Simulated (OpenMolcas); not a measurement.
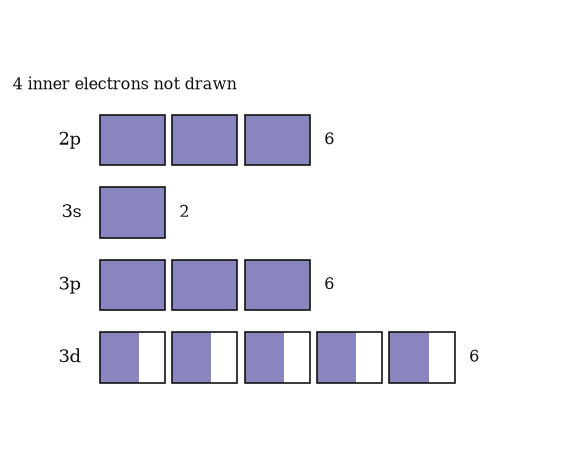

The outer shells of the leading configuration of the lowest level: a box for each of the 2l + 1 orbitals, shaded by the share of the shell that is filled, with the electron count at the right.

**Run report: Ni⁴⁺, multiconfigurational calculation (part 1 of 2)**

Ni⁴⁺, among 5 point charges of −2 e at 1.9 Å, trigonal bipyramid (D3h), axial distortion 1.27, whose field is part of the energies. Computed at this level: state-averaged CASSCF, active space 6 electrons in the shell 3d, basis ANO-RCC-VDZP, DKH2 scalar Hamiltonian, spin-orbit coupling by RASSI with atomic mean-field integrals (OpenMolcas).

### Input
```
&GATEWAY
Coord
1

Ni 0.0 0.0 0.0
Basis=ANO-RCC-VDZP
Group=NoSym
NoMove
AngMom=0.0 0.0 0.0
AMFI
XField
5 Angstrom 0
1.900000 0.000000 0.000000 -2.000000
-0.950000 1.645448 0.000000 -2.000000
-0.950000 -1.645448 0.000000 -2.000000
0.000000 0.000000 2.413000 -2.000000
0.000000 0.000000 -2.413000 -2.000000
&SEWARD
&RASSCF
FileOrb=start.orb
Symmetry=1
Spin=5
nActEl=6 0 0
Inactive=9
Ras2=5
CIRoot=5 5 1
SDav=5
CIMx=300
Iter=120 100
PrWF=0.3
OrbListing=Nothing
MaxOrb=0
>>> COPY $Project.JobIph JOB001
&RASSCF
FileOrb=start.orb
Symmetry=1
Spin=3
nActEl=6 0 0
Inactive=9
Ras2=5
CIRoot=45 45 1
SDav=45
CIMx=300
Iter=120 100
PrWF=0.3
OrbListing=Nothing
MaxOrb=0
>>> COPY $Project.JobIph JOB002
&RASSCF
FileOrb=start.orb
Symmetry=1
Spin=1
nActEl=6 0 0
Inactive=9
Ras2=5
CIRoot=50 50 1
SDav=50
CIMx=300
Iter=120 100
PrWF=0.3
OrbListing=Nothing
MaxOrb=0
>>> COPY $Project.JobIph JOB003
&RASSI
NrOfJobIphs=3 5 45 50
1 2 3 4 5
1 2 3 4 5 6 7 8 9 10 11 12 13 14 15 16 17 18 19 20 21 22 23 24 25 26 27
28 29 30 31 32 33 34 35 36 37 38 39 40 41 42 43 44 45
1 2 3 4 5 6 7 8 9 10 11 12 13 14 15 16 17 18 19 20 21 22 23 24 25 26 27
28 29 30 31 32 33 34 35 36 37 38 39 40 41 42 43 44 45 46 47 48 49 50
IphNames
JOB001
JOB002
JOB003
EJob
SpinOrbit
DIPRint=1.0
SOCoupling=1000.0
Subsets=2
Property=9
'ANGMOM' 1 'ANGMOM' 2 'ANGMOM' 3 'MLTPL  1' 1 'MLTPL  1' 2 'MLTPL  1' 3
'AMFI' 1 'AMFI' 2 'AMFI' 3
SOProperty=3
'ANGMOM' 1 'ANGMOM' 2 'ANGMOM' 3
```

The file start.orb holds starting orbitals from an earlier step. A driver script formed the levels outside the program, from RASSI's spin-orbit matrix and the active-space energies, averaged over the components of each term or state.

Hardware: 1 thread of Arm Neoverse V1, 24 GiB of memory available, shared host.

Launched with:
```bash
OMP_NUM_THREADS=1 MOLCAS_MEM=1689 MOLCAS_PROJECT=a pymolcas a.inp > a.log  # once for each step of the input, in one work folder
```

### Log (extracts)
```
--- SEWARD ---
Basis set label: NI.ANO-RCC...5S4P2D1F.

      Electronic valence basis set:
      ------------------
      Associated Effective Charge  28.000000 au
      Associated Actual Charge     28.000000 au
      Nuclear Model: Point charge

      Shell  nPrim  nBasis  Cartesian Spherical Contaminant
         s      21       5        X
         p      15       4        X
         d      10       2                 X
         f       6       1                 X
                  Relativistic Douglas-Kroll-Hess integrals:
                    - DKH order of Hamiltonian: 2
                    - DKH order of Properties : 0
                  Atomic mean-field integrals
--- RASSCF ---
Wave function specifications:
      -----------------------------

      Number of closed shell electrons          18
      Number of electrons in active shells       6
      Max number of holes in RAS1 space          0
      Max nr of electrons in RAS3 space          0
      Number of inactive orbitals                9
      Number of active orbitals                  5
      Number of secondary orbitals              20
      Spin quantum number                      2.0
      State symmetry                             1
Orbital specifications:
      -----------------------

      Symmetry species                           1
                                                 a
      Frozen orbitals                            0
      Inactive orbitals                          9
      Active orbitals                            5
      RAS1 orbitals                              0
      RAS2 orbitals                              5
      RAS3 orbitals                              0
      Secondary orbitals                        20
      Deleted orbitals                           0
      Number of basis functions                 34
      Number of CSFs                             5
      Number of root(s) required                 5
      Iter CI   SX   CI       RASSCF       Energy    max ROT     max BLB   max BLB  Level Ln srch  Step   QN
          iter iter root      energy       change     param      element    value   shift minimum  type update
 Nr of preliminary CI iterations:   1
      Total energies have been shifted. Add                -1000.00 au
        1   1    7    0  -524.30313113    0.00E+00  -2.07E-01*  10  23 1  8.58E-01*  0.00   0.00    SX    NO
        2   1    6    0  -525.14939880   -8.46E-01* -3.82E-02    9  22 1  4.10E-01*  0.00   0.00    SX    NO
        3   1    6    0  -525.18560960   -3.62E-02*  3.27E-02    8  21 1 -9.93E-02*  0.00   0.00    SX    NO
        4   1    6    0  -525.19305055   -7.44E-03*  1.78E-02    9  22 1  7.51E-02*  0.00   0.00    SX    NO
        5   1    6    0  -525.19534072   -2.29E-03*  6.57E-03    8  21 1 -4.19E-02*  0.00   0.63    QN   YES
        6   1    5    0  -525.19663076   -1.29E-03*  3.02E-04    8  21 1 -1.20E-03*  0.00   1.04    QN   YES
        7   1    3    0  -525.19663273   -1.97E-06* -4.15E-06    9  22 1  5.76E-05   0.00   1.00    QN   YES
        8   1    3    0  -525.19663273   -1.39E-09   1.04E-06    9  22 1  7.11E-06   0.00   1.15    QN   YES
      Convergence after  8 iterations
        9   1    3    0  -525.19663273   -2.71E-11   1.04E-06    7  14 1  2.65E-07   0.00   1.15    QN   YES
      Natural orbitals and occupation numbers for root  1
      sym 1:   1.000000   2.000000   1.000000   1.000000   1.000000
      Natural orbitals and occupation numbers for root  2
      sym 1:   1.000000   2.000000   1.000000   1.000000   1.000000
      Natural orbitals and occupation numbers for root  3
      sym 1:   1.000000   1.000000   2.000000   1.000000   1.000000
::    RASSCF root number  1 Total energy:  -1525.20224427
::    RASSCF root number  2 Total energy:  -1525.20224427
::    RASSCF root number  3 Total energy:  -1525.19858028
::    RASSCF root number  4 Total energy:  -1525.19004742
::    RASSCF root number  5 Total energy:  -1525.19004742
--- RASSCF ---
Wave function specifications:
      -----------------------------

      Number of closed shell electrons          18
      Number of electrons in active shells       6
      Max number of holes in RAS1 space          0
      Max nr of electrons in RAS3 space          0
      Number of inactive orbitals                9
      Number of active orbitals                  5
      Number of secondary orbitals              20
      Spin quantum number                      1.0
      State symmetry                             1
Orbital specifications:
      -----------------------

      Symmetry species                           1
                                                 a
      Frozen orbitals                            0
      Inactive orbitals                          9
      Active orbitals                            5
      RAS1 orbitals                              0
      RAS2 orbitals                              5
      RAS3 orbitals                              0
      Secondary orbitals                        20
      Deleted orbitals                           0
      Number of basis functions                 34
      Number of CSFs                            45
      Number of root(s) required                45
      Iter CI   SX   CI       RASSCF       Energy    max ROT     max BLB   max BLB  Level Ln srch  Step   QN
          iter iter root      energy       change     param      element    value   shift minimum  type update
 Nr of preliminary CI iterations:   1
      Total energies have been shifted. Add                -1000.00 au
        1   1    6    0  -524.99319824    0.00E+00  -8.95E-03   10  23 1 -2.39E-02*  0.00   0.00    SX    NO
        2   1    6    0  -524.99383485   -6.37E-04* -3.59E-03    9  21 1 -1.90E-02*  0.00   0.00    SX    NO
        3   1    5    0  -524.99395390   -1.19E-04* -2.37E-03    8  20 1  9.06E-03*  0.00   0.00    SX    NO
        4   1    5    0  -524.99399445   -4.05E-05* -1.39E-03    8  20 1 -5.72E-03*  0.00   0.00    SX    NO
        5   1    5    0  -524.99400904   -1.46E-05* -5.22E-04    8  20 1  3.39E-03*  0.00   0.63    QN   YES
        6   1    3    0  -524.99401719   -8.15E-06*  1.10E-06   10  23 1 -4.48E-06   0.00   1.00    QN   YES
        7   1    2    0  -524.99401719   -2.55E-11   2.93E-08    7  22 1 -2.40E-07   0.00   1.01    QN   YES
      Convergence after  7 iterations
        8   1    2    0  -524.99401719   -4.55E-13   2.93E-08    7  22 1 -3.29E-08   0.00   1.01    QN   YES
      Natural orbitals and occupation numbers for root  1
      sym 1:   0.999685   1.500000   1.500000   1.000000   1.000315
      Natural orbitals and occupation numbers for root  2
      sym 1:   1.000314   1.500000   1.500000   1.000000   0.999686
      Natural orbitals and occupation numbers for root  3
      sym 1:   1.634570   1.634570   1.126446   0.477969   1.126446
::    RASSCF root number  1 Total energy:  -1525.06934900
::    RASSCF root number  2 Total energy:  -1525.06934900
::    RASSCF root number  3 Total energy:  -1525.06695168
::    RASSCF root number  4 Total energy:  -1525.06565620
::    RASSCF root number  5 Total energy:  -1525.06565620
::    RASSCF root number  6 Total energy:  -1525.06425966
::    RASSCF root number  7 Total energy:  -1525.06425966
::    RASSCF root number  8 Total energy:  -1525.06350366
::    RASSCF root number  9 Total energy:  -1525.06349743
::    RASSCF root number 10 Total energy:  -1525.06341052
::    RASSCF root number 11 Total energy:  -1525.06341052
::    RASSCF root number 12 Total energy:  -1525.05211224
::    RASSCF root number 13 Total energy:  -1525.05211224
::    RASSCF root number 14 Total energy:  -1525.04865558
::    RASSCF root number 15 Total energy:  -1525.04527971
::    RASSCF root number 16 Total energy:  -1525.04465093
::    RASSCF root number 17 Total energy:  -1525.04465093
::    RASSCF root number 18 Total energy:  -1525.04421965
::    RASSCF root number 19 Total energy:  -1525.04419621
::    RASSCF root number 20 Total energy:  -1525.04358732
::    RASSCF root number 21 Total energy:  -1525.04358732
::    RASSCF root number 22 Total energy:  -1525.03103241
::    RASSCF root number 23 Total energy:  -1525.03101528
::    RASSCF root number 24 Total energy:  -1525.03056962
::    RASSCF root number 25 Total energy:  -1525.03056962
::    RASSCF root number 26 Total energy:  -1525.02856806
::    RASSCF root number 27 Total energy:  -1525.02822168
::    RASSCF root number 28 Total energy:  -1525.02822168
::    RASSCF root number 29 Total energy:  -1525.02677508
::    RASSCF root number 30 Total energy:  -1525.02677508
--- RASSCF ---
Wave function specifications:
      -----------------------------

      Number of closed shell electrons          18
      Number of electrons in active shells       6
      Max number of holes in RAS1 space          0
      Max nr of electrons in RAS3 space          0
      Number of inactive orbitals                9
      Number of active orbitals                  5
      Number of secondary orbitals              20
      Spin quantum number                      0.0
      State symmetry                             1
Orbital specifications:
      -----------------------

      Symmetry species                           1
                                                 a
      Frozen orbitals                            0
      Inactive orbitals                          9
      Active orbitals                            5
      RAS1 orbitals                              0
      RAS2 orbitals                              5
      RAS3 orbitals                              0
      Secondary orbitals                        20
      Deleted orbitals                           0
      Number of basis functions                 34
      Number of CSFs                            50
      Number of root(s) required                50
      Iter CI   SX   CI       RASSCF       Energy    max ROT     max BLB   max BLB  Level Ln srch  Step   QN
          iter iter root      energy       change     param      element    value   shift minimum  type update
 Nr of preliminary CI iterations:   1
      Total energies have been shifted. Add                -1000.00 au
        1   1    5    0  -524.89311909    0.00E+00  -3.90E-03   14  27 1 -1.05E-02*  0.00   0.00    SX    NO
        2   1    5    0  -524.89327827   -1.59E-04* -1.57E-03    8  20 1 -9.54E-03*  0.00   0.00    SX    NO
        3   1    5    0  -524.89330804   -2.98E-05* -1.04E-03    8  20 1  4.55E-03*  0.00   0.00    SX    NO
        4   1    5    0  -524.89331826   -1.02E-05* -6.10E-04    8  20 1 -2.88E-03*  0.00   0.00    SX    NO
        5   1    5    0  -524.89332195   -3.69E-06* -2.30E-04    8  20 1  1.71E-03*  0.00   0.62    QN   YES
        6   1    3    0  -524.89332403   -2.07E-06*  3.22E-07   14  27 1 -1.21E-06   0.00   1.00    QN   YES
        7   1    2    0  -524.89332403   -4.32E-12   1.80E-08    7  22 1 -1.72E-07   0.00   1.02    QN   YES
      Convergence after  7 iterations
        8   1    2    0  -524.89332403    6.82E-13   1.80E-08    7  22 1 -1.66E-08   0.00   1.02    QN   YES
      Natural orbitals and occupation numbers for root  1
      sym 1:   1.017971   1.791870   1.791093   0.381095   1.017971
      Natural orbitals and occupation numbers for root  2
      sym 1:   1.017971   1.791093   1.791870   0.381095   1.017971
      Natural orbitals and occupation numbers for root  3
      sym 1:   0.999730   1.500000   1.500000   1.000000   1.000270
::    RASSCF root number  1 Total energy:  -1525.00407753
::    RASSCF root number  2 Total energy:  -1525.00407753
::    RASSCF root number  3 Total energy:  -1525.00377476
::    RASSCF root number  4 Total energy:  -1525.00377476
::    RASSCF root number  5 Total energy:  -1525.00083244
::    RASSCF root number  6 Total energy:  -1525.00083242
::    RASSCF root number  7 Total energy:  -1525.00028885
::    RASSCF root number  8 Total energy:  -1525.00027484
::    RASSCF root number  9 Total energy:  -1524.99624676
::    RASSCF root number 10 Total energy:  -1524.99624676
::    RASSCF root number 11 Total energy:  -1524.99408107
::    RASSCF root number 12 Total energy:  -1524.99337583
::    RASSCF root number 13 Total energy:  -1524.99337583
::    RASSCF root number 14 Total energy:  -1524.99200545
::    RASSCF root number 15 Total energy:  -1524.99132931
::    RASSCF root number 16 Total energy:  -1524.99132931
::    RASSCF root number 17 Total energy:  -1524.98645390
::    RASSCF root number 18 Total energy:  -1524.98645390
::    RASSCF root number 19 Total energy:  -1524.98580152
::    RASSCF root number 20 Total energy:  -1524.98580152
::    RASSCF root number 21 Total energy:  -1524.98280994
::    RASSCF root number 22 Total energy:  -1524.98278991
::    RASSCF root number 23 Total energy:  -1524.95420535
::    RASSCF root number 24 Total energy:  -1524.93994178
::    RASSCF root number 25 Total energy:  -1524.93994177
::    RASSCF root number 26 Total energy:  -1524.93664416
::    RASSCF root number 27 Total energy:  -1524.93664416
::    RASSCF root number 28 Total energy:  -1524.92759457
::    RASSCF root number 29 Total energy:  -1524.90216399
::    RASSCF root number 30 Total energy:  -1524.90214931
```

(Continued in part 2.) Outcome of the run: converged.

Time and hardware: the OpenMolcas run behind this took 27 s of wall time on one thread of Arm Neoverse V1. The machine was shared, so the time is rough.
